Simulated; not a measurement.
# C₃H₅F: one molecule under many settings

Aim: run C₃H₅F under a spread of inputs, and see what each costs and gives.

Program: an electronic-structure code, Gaussian basis. Level of theory: the settings change from run to run. These are calculated values, not measurements.

### Step 1. The relaxed structure

An earlier PBE0-D4 in a triple-zeta def2 set relaxation fixed the geometry.

SMILES `C=C(C)F`, 9 atoms, charge 0, spin multiplicity 1.

Atoms are counted from 1 here; the program's logs count them from 0.

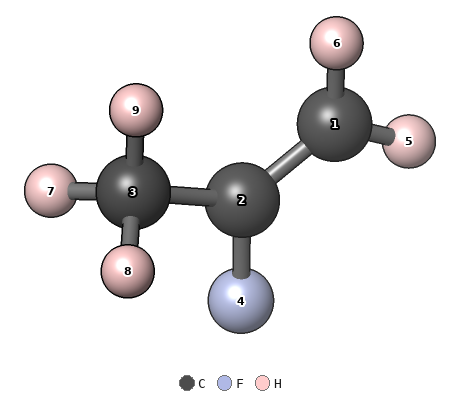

The structure; carbon dark grey, fluorine light blue, hydrogen pink; atoms are numbered from 1 in the order of the file.

### Step 2. r2SCAN/def2-mTZVPP

Set apart from the defaults: atoms shaken by 0.08 Å, a grid of angular degree 47, finite nuclei, a point charge of 0.50 e beside it, D4 dispersion, the search for lower states set to full.

in.yaml

```yaml
crystal:
  periodic: [false, false, false]
  atoms:
    - {symbol: C, position_ang: [-0.519630, 1.214511, -0.555410]}
    - {symbol: C, position_ang: [0.005713, -0.075012, -0.487372]}
    - {symbol: C, position_ang: [0.588067, -0.697173, 0.749845]}
    - {symbol: F, position_ang: [0.147678, -0.873954, -1.513353]}
    - {symbol: H, position_ang: [-0.925936, 1.634768, -1.459670]}
    - {symbol: H, position_ang: [-0.789807, 1.650116, 0.295531]}
    - {symbol: H, position_ang: [-0.063046, -1.803580, 0.810418]}
    - {symbol: H, position_ang: [1.444612, -0.819422, 0.464977]}
    - {symbol: H, position_ang: [0.312993, -0.154293, 1.630152]}
basis:
  gaussian: {orbitals: def2-mTZVPP, final_grid: {core_spheres: 20, valence_spheres: 16, degree: 47}, nuclear_model: gaussian, point_charges: [{charge: 0.50, position_ang: [5.312, -0.669, -0.935]}]}
hamiltonian: {xc: {name: r2SCAN}, dispersion: d4}
scf: {lower_state_search: full}
output: {forces: true}
```

The run is started by

```bash
> dft run in.yaml --threads 4 --pin off --events-out ev --progress --plain --max-ram 10444MiB
```

Log, cut to the lines that bear on the results:

```text
Functional definition: r2SCAN
  name "r2SCAN"
  cite "Furness, Kaplan, Ning, Perdew & Sun, J. Phys. Chem. Lett. 11, 8208 (2020) doi:10.1021/acs.jpclett.0c02405"
  cite "Furness, Kaplan, Ning, Perdew & Sun, J. Phys. Chem. Lett. 11, 9248 (2020) doi:10.1021/acs.jpclett.0c03077"
  parent r2scan
[...]
994 factors; their error is unknown
[...]
mean field -5906.06469848 eV, -217.0438743945 hartree, gradient 1.7e-5 eV, S^2 0.000000; 0 other end points of the search recorded, 0 dependent functions left out
[...]
reference -5906.06470665 eV, -217.0438746948 hartree; 16, 16 occupied and 90, 90 virtual orbitals, 994 factors
Total energy: -5906.09515411 eV, -217.0449936184 hartree
Atom 0 at    -0.519630     1.214511    -0.555410 Å, force     1.531905    -4.950886    -3.473346 eV/Å
Atom 1 at     0.005713    -0.075012    -0.487372 Å, force    -1.626372     4.162702     1.976837 eV/Å
Atom 2 at     0.588067    -0.697173     0.749845 Å, force   -12.655139    -1.797073     1.153971 eV/Å
Atom 3 at     0.147678    -0.873954    -1.513353 Å, force     0.271319    -0.554305    -1.611405 eV/Å
Atom 4 at    -0.925936     1.634768    -1.459670 Å, force     0.074411    -0.093323    -0.370173 eV/Å
Atom 5 at    -0.789807     1.650116     0.295531 Å, force    -0.574950     1.927977     3.620718 eV/Å
Atom 6 at    -0.063046    -1.803580     0.810418 Å, force     2.238358     2.806715     0.053457 eV/Å
Atom 7 at     1.444612    -0.819422     0.464977 Å, force    10.202810    -1.885887    -1.814363 eV/Å
Atom 8 at     0.312993    -0.154293     1.630152 Å, force     0.536381     0.380136     0.477553 eV/Å
Dipole moment:    -0.072161     0.024747     0.264438 e Å
```

Run time: 2 s. Hardware: 4 threads of Arm Neoverse V1, shared host.

Largest force 12.834 eV/Å, dipole 1.32 D.

### Step 3. SPW92/cc-pVTZ-DK

Options: unrestricted orbitals, coordinates scaled by 1.05, finite nuclei.

in.yaml

```yaml
crystal:
  periodic: [false, false, false]
  atoms:
    - {symbol: C, position_ang: [-0.652916, 1.185536, -0.581856]}
    - {symbol: C, position_ang: [-0.041412, -0.056762, -0.501109]}
    - {symbol: C, position_ang: [0.505868, -0.792754, 0.753997]}
    - {symbol: F, position_ang: [0.144530, -0.816487, -1.679954]}
    - {symbol: H, position_ang: [-1.005017, 1.598822, -1.579317]}
    - {symbol: H, position_ang: [-0.806957, 1.803294, 0.357138]}
    - {symbol: H, position_ang: [-0.023767, -1.802801, 0.885547]}
    - {symbol: H, position_ang: [1.627619, -1.005129, 0.633208]}
    - {symbol: H, position_ang: [0.344975, -0.162227, 1.694180]}
basis:
  gaussian: {orbitals: cc-pVTZ-DK, nuclear_model: gaussian}
magnetization: {spin_polarized: true, initial_magnetization: 0}
hamiltonian: {xc: {name: SPW92}}
```

Launched as before.

Log:

```text
Functional definition: SPW92
  name "SPW92"
  cite "Dirac, Proc. Camb. Phil. Soc. 26, 376 (1930) doi:10.1017/S0305004100016108"
  cite "Slater, Phys. Rev. 81, 385 (1951) doi:10.1103/PhysRev.81.385"
  cite "Perdew & Wang, Phys. Rev. B 45, 13244 (1992) doi:10.1103/PhysRevB.45.13244"
  exchange = slater_x
  correlation = pw_c
941 factors; their error is unknown
mean field evaluation 1: about -5856.5022 eV, gradient 4.7e1 eV
mean field evaluation 2: about -5842.4223 eV, gradient 6.5e1 eV
mean field evaluation 4: about -5866.5746 eV, gradient 6.6e0 eV
mean field evaluation 8: about -5866.7800 eV, gradient 2.8e-1 eV
mean field evaluation 16: about -5866.7533 eV, gradient 1.2e-4 eV
mean field -5866.75325046 eV, -215.5992053261 hartree, gradient 2.3e-5 eV, S^2 0.000000; 0 other end points of the search recorded, 0 dependent functions left out
reference -5866.75328046 eV, -215.5992064288 hartree; 16, 16 occupied and 174, 174 virtual orbitals, 941 factors
Total energy: -5866.75328046 eV, -215.5992064288 hartree
Relativity: scalar
```

Wall time 1 s (4 threads of Arm Neoverse V1, shared host).

⟨S²⟩ 0.000.

### Step 4. r2SCANh/cc-pVTZ

in.yaml

```yaml
crystal:
  periodic: [false, false, false]
  atoms:
    - {symbol: C, position_ang: [-0.621824, 1.129082, -0.554148]}
    - {symbol: C, position_ang: [-0.039440, -0.054059, -0.477246]}
    - {symbol: C, position_ang: [0.481779, -0.755004, 0.718092]}
    - {symbol: F, position_ang: [0.137648, -0.777607, -1.599956]}
    - {symbol: H, position_ang: [-0.957159, 1.522687, -1.504111]}
    - {symbol: H, position_ang: [-0.768531, 1.717423, 0.340132]}
    - {symbol: H, position_ang: [-0.022635, -1.716953, 0.843378]}
    - {symbol: H, position_ang: [1.550113, -0.957266, 0.603055]}
    - {symbol: H, position_ang: [0.328548, -0.154501, 1.613504]}
basis:
  gaussian: {orbitals: cc-pVTZ}
hamiltonian: {xc: {name: r2SCANh}}
output: {forces: true}
```

The command is unchanged.

Log, cut to the lines that bear on the results:

```text
Functional definition: r2SCANh
  name "r2SCANh"
  cite "Bursch, Neugebauer, Ehlert & Grimme, J. Chem. Phys. 156, 134105 (2022) doi:10.1063/5.0086040"
  cite "Furness, Kaplan, Ning, Perdew & Sun, J. Phys. Chem. Lett. 11, 8208 (2020) doi:10.1021/acs.jpclett.0c02405"
  cite "Furness, Kaplan, Ning, Perdew & Sun, J. Phys. Chem. Lett. 11, 9248 (2020) doi:10.1021/acs.jpclett.0c03077"
  parent r2scan
[...]
938 factors; their error is unknown
[...]
mean field -5907.70275779 eV, -217.1040719640 hartree, gradient 3.4e-5 eV, S^2 0.000000; 0 other end points of the search recorded, 0 dependent functions left out
[...]
reference -5907.70276617 eV, -217.1040722720 hartree; 16, 16 occupied and 174, 174 virtual orbitals, 938 factors
Total energy: -5907.70276617 eV, -217.1040722720 hartree
Atom 0 at    -0.621824     1.129082    -0.554148 Å, force    -0.051265     0.101302    -0.015138 eV/Å
Atom 1 at    -0.039440    -0.054059    -0.477246 Å, force    -0.021069     0.079292     0.109410 eV/Å
Atom 2 at     0.481779    -0.755004     0.718092 Å, force     0.024792    -0.030704     0.065549 eV/Å
Atom 3 at     0.137648    -0.777607    -1.599956 Å, force     0.021569    -0.067567    -0.070861 eV/Å
Atom 4 at    -0.957159     1.522687    -1.504111 Å, force     0.033587    -0.044159     0.079566 eV/Å
Atom 5 at    -0.768531     1.717423     0.340132 Å, force     0.018615    -0.062840    -0.074478 eV/Å
Atom 6 at    -0.022635    -1.716953     0.843378 Å, force     0.044056     0.068178    -0.018162 eV/Å
Atom 7 at     1.550113    -0.957266     0.603055 Å, force    -0.082834     0.006615     0.001256 eV/Å
Atom 8 at     0.328548    -0.154501     1.613504 Å, force     0.012549    -0.050117    -0.077142 eV/Å
Dipole moment:     0.027001     0.043018     0.311583 e Å
```

Wall time 2.8 s (4 threads of Arm Neoverse V1, shared host); peak memory 0.38 GiB.

Largest force 0.137 eV/Å, dipole 1.52 D.

### Step 5. SVWN5/STO-3G

This run has atoms shaken by 0.08 Å, density fitting with cc-pVTZ-jkfit, high accuracy.

in.yaml

```yaml
crystal:
  periodic: [false, false, false]
  atoms:
    - {symbol: C, position_ang: [-0.663938, 1.086195, -0.432252]}
    - {symbol: C, position_ang: [0.017761, 0.038546, -0.302534]}
    - {symbol: C, position_ang: [0.484889, -0.805535, 0.665551]}
    - {symbol: F, position_ang: [0.164148, -0.867214, -1.512891]}
    - {symbol: H, position_ang: [-0.987758, 1.585668, -1.545439]}
    - {symbol: H, position_ang: [-0.798703, 1.563627, 0.360162]}
    - {symbol: H, position_ang: [0.005674, -1.698184, 0.853086]}
    - {symbol: H, position_ang: [1.524156, -1.010372, 0.655663]}
    - {symbol: H, position_ang: [0.363772, -0.080080, 1.654087]}
basis:
  gaussian: {orbitals: STO-3G, fitting: {mean_field: cc-pVTZ-jkfit}}
hamiltonian: {xc: {name: SVWN5}}
accuracy: high
output: {forces: true}
```

The command is unchanged.

Log, cut to the lines that bear on the results:

```text
Functional definition: SVWN5
  name "SVWN5"
  cite "Dirac, Proc. Camb. Phil. Soc. 26, 376 (1930) doi:10.1017/S0305004100016108"
  cite "Slater, Phys. Rev. 81, 385 (1951) doi:10.1103/PhysRev.81.385"
  cite "Vosko, Wilk & Nusair, Can. J. Phys. 58, 1200 (1980) doi:10.1139/p80-159"
[...]
466 factors; integrals over basis functions are off by at most 8.4e-4 eV
[...]
mean field -5779.25338324 eV, -212.3836445155 hartree, gradient 1.7e-8 eV, S^2 0.000000; 0 other end points of the search recorded, 0 dependent functions left out
[...]
reference -5779.25338534 eV, -212.3836445925 hartree; 16, 16 occupied and 9, 9 virtual orbitals, 466 factors
Total energy: -5779.25338534 eV, -212.3836445925 hartree
Atom 0 at    -0.663938     1.086195    -0.432252 Å, force    -2.335258     2.602758   -11.782258 eV/Å
Atom 1 at     0.017761     0.038546    -0.302534 Å, force     1.246508    -7.510692    -9.875595 eV/Å
Atom 2 at     0.484889    -0.805535     0.665551 Å, force     2.010183     3.631096     9.089648 eV/Å
Atom 3 at     0.164148    -0.867214    -1.512891 Å, force    -0.227614     2.903133     2.196756 eV/Å
Atom 4 at    -0.987758     1.585668    -1.545439 Å, force     1.041576    -1.968668     4.098357 eV/Å
Atom 5 at    -0.798703     1.563627     0.360162 Å, force    -2.042212     6.073967     8.413386 eV/Å
Atom 6 at     0.005674    -1.698184     0.853086 Å, force    -2.109433    -2.796486     0.290222 eV/Å
Atom 7 at     1.524156    -1.010372     0.655663 Å, force     2.006433    -0.271763    -0.518493 eV/Å
Atom 8 at     0.363772    -0.080080     1.654087 Å, force     0.409818    -2.663345    -1.912022 eV/Å
Dipole moment:     0.051203     0.024929     0.191855 e Å
```

Run time: 0.45 s. Hardware: 4 threads of Arm Neoverse V1, shared host.

Largest force 12.470 eV/Å, dipole 0.96 D.

(Part 1 of 2 ends here.)
